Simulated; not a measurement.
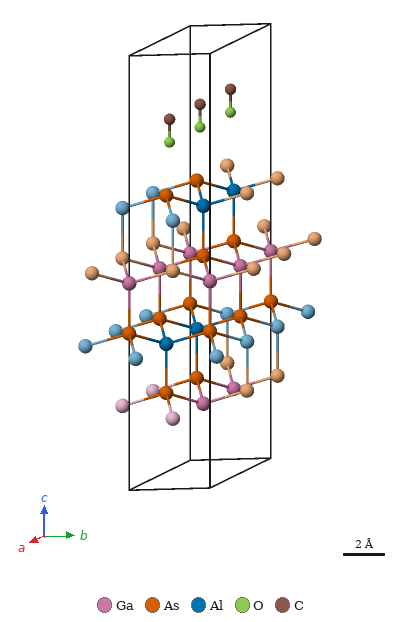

Fig. 1: The structure as given in the input (ball-and-stick view of the 2 × 1 repeat of the cell, with the vacuum cut short, seen slightly off an axis; neighbours outside the cell are drawn fainter). An atom can appear more than once, as a periodic image.

## Single-point calculation, with input and output: Al2Ga2As4CO (part 1 of 2)

The run: single-point calculation of Al2Ga2As4CO (slab, 10 atoms in the cell). Method and program: DFT PBE+D3(BJ), scalar-relativistic, plane waves, PAW, PAW set soft_1, no spin polarisation.

The structure derives from a Materials Project entry. Figures and captions count atoms from 1; the log counts them from 0 in places.

Input file:
```yaml
crystal:
  lattice:
    - [4.0106007641, 0.0, 0.0]
    - [-2.005300382, 3.4732821461, 0.0]
    - [0.0, 0.0, 29.2697541615]
  atoms:
    - { symbol: Ga, position: [0.3333333333, 0.6666666667, 0.1366598427] }
    - { symbol: As, position: [0.6666666667, 0.3333333333, 0.1649450296] }
    - { symbol: Al, position: [0.6666666667, 0.3333333333, 0.2487721165] }
    - { symbol: As, position: [0.0, 0.0, 0.276242523] }
    - { symbol: Ga, position: [0.0, 0.0, 0.362241119] }
    - { symbol: As, position: [0.3333333333, 0.6666666667, 0.3892978337] }
    - { symbol: Al, position: [0.3333333333, 0.6666666667, 0.475419795] }
    - { symbol: As, position: [0.6666666667, 0.3333333333, 0.5028998221] }
    - { symbol: O, position: [1.0, 0.5, 0.6019782081] }
    - { symbol: C, position: [1.0, 0.5, 0.6412679129] }
basis:
  ecutwfc: 420
kpoints:
  mp_grid: { grid: [9, 9, 1] }
hamiltonian:
  xc: pbe
  pseudopotentials: { kind: paw, paw: { folder: soft_1 } }
  dispersion: d3bj
scf:
  occupations: { method: gaussian, width: 0.05 }
output:
  forces: true
  eigenvalues: true
  write_density: true
  write_potential: true
  elf: true
  volumetric_format: npy
efield:
  axis: 3
  dipole_correction: true
  ramp_width: 0.04
```

Machine: 1 thread of Intel Xeon (Granite Rapids), 32 GiB of memory available, shared host.

Command:
```bash
dft run input.yaml --threads 1 --pin off --max-ram 3072MiB --backend cpu --events-out ev --progress --plain --runs-dir out
```

What the program printed:
```
Engine: dft, x86_64-unknown-linux-gnu
Pseudopotentials: kind: paw
Pseudopotential: Ga, paw, valence charge 13, recommended cutoff 420 eV (normal), [file]
Pseudopotential: As, paw, valence charge 15, recommended cutoff 420 eV (normal), [file]
Pseudopotential: Al, paw, valence charge 3, recommended cutoff 420 eV (normal), [file]
Pseudopotential: O, paw, valence charge 6, recommended cutoff 420 eV (normal), [file]
Pseudopotential: C, paw, valence charge 4, recommended cutoff 420 eV (normal), [file]
Functional definition: PBE
  parameter kappa = 0.804
  parameter beta = 0.06672455060314922
  exchange = pbe_x(kappa = kappa, mu = beta*pi^2/3)
  correlation = pbe_c(beta = beta)
Crystal: 10 atoms, lattice volume = 407.726 Å³
Basis set: ecut = 420 eV, 8029 PW (Γ), exchange–correlation on 54×54×400 points (8 copies of the dense FFT grid, shifted against one another)
Bands: 62, of which v1, the nominal top of the filled ones, is band 51 counted from 1 (50 counted from 0)
Symmetry: 2 space group operations
Space group: Cm (ITA 8), of the structure as read, at distance tolerance 7.4e-5 Å
k-points: 25 of 81 (time reversal used)
Non-local potential: Ga, projectors of the file, l = 0: 2, l = 1: 2, l = 2: 3, l = 3: 1
Non-local potential: As, projectors of the file, l = 0: 2, l = 1: 2, l = 2: 3, l = 3: 1
Non-local potential: Al, projectors of the file, l = 0: 2, l = 1: 2, l = 2: 1
Non-local potential: O, projectors of the file, l = 0: 2, l = 1: 2, l = 2: 1
Non-local potential: C, projectors of the file, l = 0: 2, l = 1: 2, l = 2: 1
PAW form: soft (Blöchl's): semilocal exchange-correlation on the pseudo side does not see the compensation charge
PAW one-centre angular grid: Ga, 590 points (default); XC on 64 Gauss nodes
PAW one-centre angular grid: As, 590 points (default); XC on 64 Gauss nodes
PAW one-centre angular grid: Al, 110 points (default); XC on 64 Gauss nodes
PAW one-centre angular grid: O, 110 points (default); XC on 64 Gauss nodes
PAW one-centre angular grid: C, 110 points (default); XC on 64 Gauss nodes
Initial wavefunctions: pseudopotential atomic-orbital guess
Functional: x = pbe(κ = 0.804, μ = 0.2195149727645171), c = pbe(β = 0.06672455060314922)
SCF iter   1: F=—  HF=-28888.031441 eV  |F-HF|=—  |Δ(HF+E_count)|=         —  Δρ=4.00e-2  dr2=2.16e1  ethr=3.10e-3  p=0.000 e·Å  D=1.77e-6 V/Å  ΔV_dip=-0.00 eV  dr2_dipole=1.03e1  V_vac-E_F(+/−)=6.09/6.09 eV  ⟨swp⟩=7.2  Hψ=6563  notcnv=0  defer=8
efield: sawtooth ramp at fractional position 0.8690 (placed from the atoms, in the widest stretch of the axis that holds none; the zero of the levels goes with the place), width 0.0400; the density the first Hamiltonian is built on has a dipole p = 0.000 e·Å; the dipole correction subtracts the counter field D = 1.77e-6 V/Å, which shifts the + side's vacuum level by -0.00 eV against the − side's; the planar-averaged density in the ramp window peaks in size at 5.0e-6 e/Å³
preconditioner: auto → Resta (q_TF=auto, 2.166 Å⁻¹)  ε∞=2.5  [insulator: Δε(μ)=1.272 eV  Ē_g=11.524 eV  σ=0.050 eV  W_gap=1.00  n_scr=86 (ndim 8)  ℏωp=14.2 eV  f_vac=0.431  D(μ)=0.00/eV (n_scr^D=0)  ε∞_Penn≈2.5  vacuum switching on, ρ_ref=9.6e-3 e/Å³]
SCF iter   2: F=—  HF=-28975.297123 eV  |F-HF|=—  |Δ(HF+E_count)|=    8.73e1  Δρ=1.58e-1  dr2=6.13e3  ethr=3.10e-3  p=-1.403 e·Å  D=-6.23e-1 V/Å  ΔV_dip=18.22 eV  dr2_dipole=7.19e3  V_vac-E_F(+/−)=13.58/-4.64 eV  ⟨swp⟩=19.7  Hψ=13229  notcnv=0  defer=105  recentre
preconditioner: auto → LDOS  [insulator: Δε(μ)=0.174 eV  Ē_g=9.643 eV  σ=0.050 eV  W_gap=0.85  n_scr=86 (ndim 8)  ℏωp=13.0 eV  f_vac=0.437  D(μ)=3.66/eV (n_scr^D=10)  ε∞_Penn≈2.8  β→1.0]
SCF iter   3: F=—  HF=-28887.837378 eV  |F-HF|=—  |Δ(HF+E_count)|=    8.75e1  Δρ=3.77e-2  dr2=2.05e1  ethr=3.10e-3  p=0.025 e·Å  D=1.09e-2 V/Å  ΔV_dip=-0.32 eV  dr2_dipole=1.05e1  V_vac-E_F(+/−)=5.75/6.08 eV  ⟨swp⟩=8.4  Hψ=6928  notcnv=0  defer=126
SCF iter   4: F=—  HF=-28887.281172 eV  |F-HF|=—  |Δ(HF+E_count)|=   5.56e-1  Δρ=3.59e-2  dr2=1.73e1  ethr=3.10e-3  p=-0.015 e·Å  D=-6.80e-3 V/Å  ΔV_dip=0.20 eV  dr2_dipole=8.60e0  V_vac-E_F(+/−)=6.03/5.83 eV  ⟨swp⟩=4.3  Hψ=2142  notcnv=0  defer=122
SCF iter   5: F=—  HF=-28886.228934 eV  |F-HF|=—  |Δ(HF+E_count)|=    1.05e0  Δρ=2.61e-2  dr2=3.42e0  ethr=3.10e-3  p=-0.052 e·Å  D=-2.29e-2 V/Å  ΔV_dip=0.67 eV  dr2_dipole=9.07e-1  V_vac-E_F(+/−)=5.75/5.10 eV  ⟨swp⟩=5.9  Hψ=2361  notcnv=0  defer=126
SCF iter   6: F=—  HF=-28889.179027 eV  |F-HF|=—  |Δ(HF+E_count)|=    2.95e0  Δρ=2.81e-2  dr2=1.45e2  ethr=3.10e-3  p=-0.241 e·Å  D=-1.07e-1 V/Å  ΔV_dip=3.13 eV  dr2_dipole=9.45e1  V_vac-E_F(+/−)=5.68/2.59 eV  ⟨swp⟩=7.2  Hψ=3940  notcnv=0  defer=76  recentre
SCF iter   7: F=—  HF=-28890.263636 eV  |F-HF|=—  |Δ(HF+E_count)|=    1.08e0  Δρ=3.14e-2  dr2=2.06e2  ethr=3.10e-3  p=-0.253 e·Å  D=-1.12e-1 V/Å  ΔV_dip=3.29 eV  dr2_dipole=1.33e2  V_vac-E_F(+/−)=6.01/2.75 eV  ⟨swp⟩=3.0  Hψ=1928  notcnv=0  defer=82
SCF iter   8: F=—  HF=-28888.192162 eV  |F-HF|=—  |Δ(HF+E_count)|=    2.07e0  Δρ=2.27e-2  dr2=1.18e2  ethr=3.10e-3  p=-0.396 e·Å  D=-1.76e-1 V/Å  ΔV_dip=5.14 eV  dr2_dipole=8.16e1  V_vac-E_F(+/−)=6.84/1.72 eV  ⟨swp⟩=5.5  Hψ=3031  notcnv=0  defer=99
SCF iter   9: F=—  HF=-28886.226327 eV  |F-HF|=—  |Δ(HF+E_count)|=    1.97e0  Δρ=1.59e-2  dr2=2.89e0  ethr=3.10e-3  p=-0.586 e·Å  D=-2.60e-1 V/Å  ΔV_dip=7.62 eV  dr2_dipole=2.64e-1  V_vac-E_F(+/−)=8.48/0.88 eV  ⟨swp⟩=6.5  Hψ=2965  notcnv=0  defer=115
SCF iter  10: F=—  HF=-28887.627614 eV  |F-HF|=—  |Δ(HF+E_count)|=    1.40e0  Δρ=2.01e-2  dr2=8.36e1  ethr=2.83e-3  p=-0.355 e·Å  D=-1.58e-1 V/Å  ΔV_dip=4.61 eV  dr2_dipole=5.89e1  V_vac-E_F(+/−)=6.39/1.79 eV  ⟨swp⟩=5.6  Hψ=2986  notcnv=0  defer=99  recentre
SCF iter  11: F=—  HF=-28886.517545 eV  |F-HF|=—  |Δ(HF+E_count)|=    1.11e0  Δρ=1.53e-2  dr2=5.40e1  ethr=2.83e-3  p=-0.282 e·Å  D=-1.25e-1 V/Å  ΔV_dip=3.67 eV  dr2_dipole=3.74e1  V_vac-E_F(+/−)=6.19/2.53 eV  ⟨swp⟩=4.7  Hψ=2252  notcnv=0  defer=81
SCF iter  12: F=—  HF=-28886.089275 eV  |F-HF|=—  |Δ(HF+E_count)|=   4.28e-1  Δρ=1.47e-2  dr2=1.07e1  ethr=2.83e-3  p=-0.115 e·Å  D=-5.10e-2 V/Å  ΔV_dip=1.49 eV  dr2_dipole=6.71e0  V_vac-E_F(+/−)=5.69/4.19 eV  ⟨swp⟩=7.1  Hψ=3350  notcnv=0  defer=94
SCF iter  13: F=—  HF=-28885.761953 eV  |F-HF|=—  |Δ(HF+E_count)|=   3.27e-1  Δρ=9.22e-3  dr2=6.38e0  ethr=2.83e-3  p=-0.107 e·Å  D=-4.74e-2 V/Å  ΔV_dip=1.39 eV  dr2_dipole=4.67e0  V_vac-E_F(+/−)=5.41/4.02 eV  ⟨swp⟩=2.4  Hψ=2201  notcnv=0  defer=97
SCF iter  14: F=—  HF=-28885.659928 eV  |F-HF|=—  |Δ(HF+E_count)|=   1.02e-1  Δρ=7.11e-3  dr2=6.80e0  ethr=2.83e-3  p=-0.187 e·Å  D=-8.30e-2 V/Å  ΔV_dip=2.43 eV  dr2_dipole=4.75e0  V_vac-E_F(+/−)=6.16/3.73 eV  ⟨swp⟩=3.9  Hψ=2074  notcnv=0  defer=100
SCF iter  15: F=—  HF=-28885.615218 eV  |F-HF|=—  |Δ(HF+E_count)|=   4.47e-2  Δρ=4.60e-3  dr2=3.03e0  ethr=2.83e-3  p=-0.177 e·Å  D=-7.85e-2 V/Å  ΔV_dip=2.30 eV  dr2_dipole=2.08e0  V_vac-E_F(+/−)=6.04/3.74 eV  ⟨swp⟩=3.3  Hψ=1901  notcnv=0  defer=73
SCF iter  16: F=—  HF=-28885.608565 eV  |F-HF|=—  |Δ(HF+E_count)|=   6.65e-3  Δρ=3.51e-3  dr2=1.83e0  ethr=2.83e-3  p=-0.163 e·Å  D=-7.23e-2 V/Å  ΔV_dip=2.11 eV  dr2_dipole=1.25e0  V_vac-E_F(+/−)=5.91/3.80 eV  ⟨swp⟩=1.5  Hψ=1536  notcnv=0  defer=71
SCF iter  17: F=—  HF=-28885.594289 eV  |F-HF|=—  |Δ(HF+E_count)|=   1.43e-2  Δρ=6.31e-4  dr2=3.13e-2  ethr=1.80e-3  p=-0.172 e·Å  D=-7.62e-2 V/Å  ΔV_dip=2.23 eV  dr2_dipole=1.76e-2  V_vac-E_F(+/−)=5.95/3.72 eV  ⟨swp⟩=1.4  Hψ=1623  notcnv=0  defer=70
SCF iter  18: F=—  HF=-28885.594292 eV  |F-HF|=—  |Δ(HF+E_count)|=   3.23e-6  Δρ=7.60e-4  dr2=7.17e-2  ethr=3.07e-5  p=-0.174 e·Å  D=-7.73e-2 V/Å  ΔV_dip=2.26 eV  dr2_dipole=4.65e-2  V_vac-E_F(+/−)=5.96/3.69 eV  ⟨swp⟩=3.1  Hψ=1710  notcnv=0  defer=75
SCF iter  19: F=—  HF=-28885.594030 eV  |F-HF|=—  |Δ(HF+E_count)|=   2.62e-4  Δρ=5.46e-4  dr2=4.54e-2  ethr=3.07e-5  p=-0.175 e·Å  D=-7.79e-2 V/Å  ΔV_dip=2.28 eV  dr2_dipole=2.94e-2  V_vac-E_F(+/−)=5.96/3.68 eV  ⟨swp⟩=1.4  Hψ=1502  notcnv=0  defer=72
SCF iter  20: F=—  HF=-28885.593684 eV  |F-HF|=—  |Δ(HF+E_count)|=   3.45e-4  Δρ=9.84e-5  dr2=2.20e-4  ethr=3.07e-5  p=-0.176 e·Å  D=-7.82e-2 V/Å  ΔV_dip=2.29 eV  dr2_dipole=1.85e-6  V_vac-E_F(+/−)=5.95/3.66 eV  ⟨swp⟩=1.2  Hψ=1486  notcnv=0  defer=72
SCF iter  21: F=—  HF=-28885.593668 eV  |F-HF|=—  |Δ(HF+E_count)|=   1.68e-5  Δρ=9.33e-5  dr2=1.49e-3  ethr=2.16e-7  p=-0.177 e·Å  D=-7.86e-2 V/Å  ΔV_dip=2.30 eV  dr2_dipole=9.24e-4  V_vac-E_F(+/−)=5.95/3.65 eV  ⟨swp⟩=2.2  Hψ=1895  notcnv=0  defer=70
SCF iter  22: F=—  HF=-28885.593653 eV  |F-HF|=—  |Δ(HF+E_count)|=   1.49e-5  Δρ=3.76e-5  dr2=8.29e-5  ethr=2.16e-7  p=-0.177 e·Å  D=-7.87e-2 V/Å  ΔV_dip=2.30 eV  dr2_dipole=3.88e-5  V_vac-E_F(+/−)=5.95/3.65 eV  ⟨swp⟩=1.1  Hψ=1507  notcnv=0  defer=71
SCF iter  23: F=—  HF=-28885.593656 eV  |F-HF|=—  |Δ(HF+E_count)|=   3.18e-6  Δρ=1.95e-5  dr2=7.81e-6  ethr=8.13e-8  p=-0.178 e·Å  D=-7.88e-2 V/Å  ΔV_dip=2.31 eV  dr2_dipole=1.12e-7  V_vac-E_F(+/−)=5.95/3.65 eV  ⟨swp⟩=1.3  Hψ=1528  notcnv=0  defer=71
SCF iter  24: F=—  HF=-28885.593655 eV  |F-HF|=—  |Δ(HF+E_count)|=   5.51e-7  Δρ=1.10e-5  dr2=2.81e-6  ethr=7.66e-9  p=-0.177 e·Å  D=-7.88e-2 V/Å  ΔV_dip=2.31 eV  dr2_dipole=2.85e-7  V_vac-E_F(+/−)=5.95/3.65 eV  ⟨swp⟩=2.0  Hψ=1937  notcnv=0  defer=70
SCF iter  25: F=—  HF=-28885.593655 eV  |F-HF|=—  |Δ(HF+E_count)|=   9.97e-8  Δρ=6.98e-6  dr2=1.30e-6  ethr=2.76e-9  p=-0.177 e·Å  D=-7.87e-2 V/Å  ΔV_dip=2.30 eV  dr2_dipole=4.18e-7  V_vac-E_F(+/−)=5.95/3.65 eV  ⟨swp⟩=2.0  Hψ=1797  notcnv=0  defer=70
SCF iter  26: F=—  HF=-28885.593655 eV  |F-HF|=—  |Δ(HF+E_count)|=   2.76e-8  Δρ=3.69e-6  dr2=3.34e-7  ethr=1.27e-9  p=-0.177 e·Å  D=-7.87e-2 V/Å  ΔV_dip=2.30 eV  dr2_dipole=1.85e-8  V_vac-E_F(+/−)=5.95/3.65 eV  ⟨swp⟩=1.4  Hψ=1494  notcnv=0  defer=70
SCF iter  27: F=—  HF=-28885.593655 eV  |F-HF|=—  |Δ(HF+E_count)|=   5.60e-9  Δρ=2.11e-6  dr2=1.58e-7  ethr=3.27e-10  p=-0.177 e·Å  D=-7.87e-2 V/Å  ΔV_dip=2.30 eV  dr2_dipole=3.75e-8  V_vac-E_F(+/−)=5.95/3.65 eV  ⟨swp⟩=2.0  Hψ=1609  notcnv=0  defer=70
SCF iter  28: F=-28885.593655 eV  HF=-28885.593655 eV  |F-HF|=4.09e-8  |Δ(HF+E_count)|=   2.72e-9  Δρ=1.35e-6  dr2=4.23e-8  ethr=9.80e-11  p=-0.177 e·Å  D=-7.87e-2 V/Å  ΔV_dip=2.30 eV  dr2_dipole=1.01e-8  V_vac-E_F(+/−)=5.95/3.65 eV  ⟨swp⟩=22.6  Hψ=12461  notcnv=0
SCF 1 converged in 28 iterations: F = -28885.593655 eV  dr2 = 4.23e-8
  greatest PAW one-centre occupation: 0.999 electrons in one spin orbital (limit 2), on the As atom at site 7 (counted from 0), in its partial waves of l = 2
```

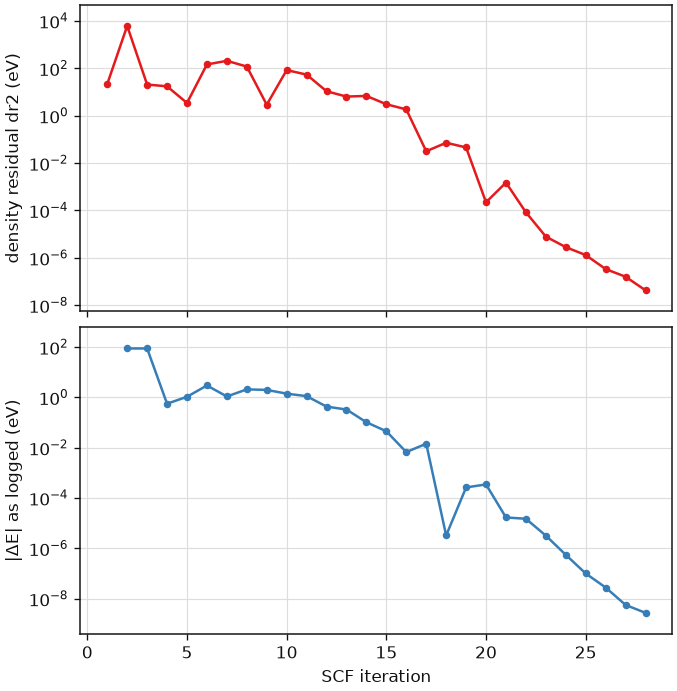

Fig. 2: Convergence of the self-consistent field: density residual dr2 and size of the energy change against the SCF iteration. The residual falls unevenly and jumps up by a factor of two or more 5 times on the way down.

The PBE+D3(BJ) single point behind this (10 atoms in its input) needed 86 s of wall time on one thread of Intel Xeon 6975P-C (Granite Rapids). The machine was shared with other jobs. The program was a development build.
